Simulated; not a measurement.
# How much light LiH reflects

LiH, cubic, space group Fm3̄m (No. 225), a = 4.074 Å. The run used PBE, for independent particles, on a mesh of 16 × 16 × 16 k-points, with Gaussian lines of 0.17 eV full width. The curve follows from the dielectric function.

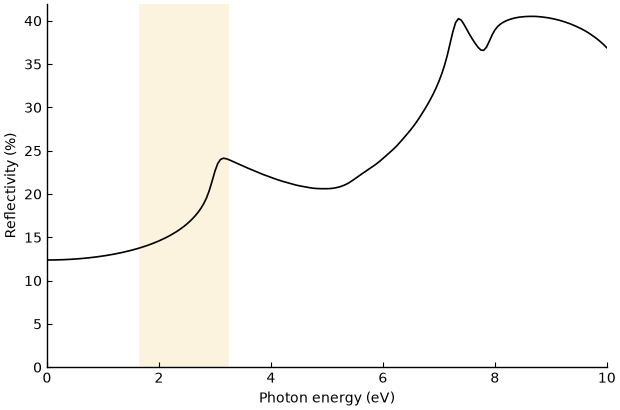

At normal incidence a surface in air reflects 14.6 % of light of 2.0 eV. Visible light is shaded.

Small bumps, above all near the onset, can be left over from the k-mesh. The attraction between electron and hole is left out; it would move strength to lower energies. Local fields are left out too. PBE as a rule gives too small a gap, so direct absorption probably starts at a higher energy in the real crystal.

Values given without a source come from calculations.

Run time: 1.8 s on 4 threads of Intel Xeon Platinum 8375C at 2.90GHz (Ice Lake), shared host (SCF and optical response, PBE, LiH, 2 atoms, k-mesh 9×9×9, cutoff 420 eV, dense mesh 16×16×16).
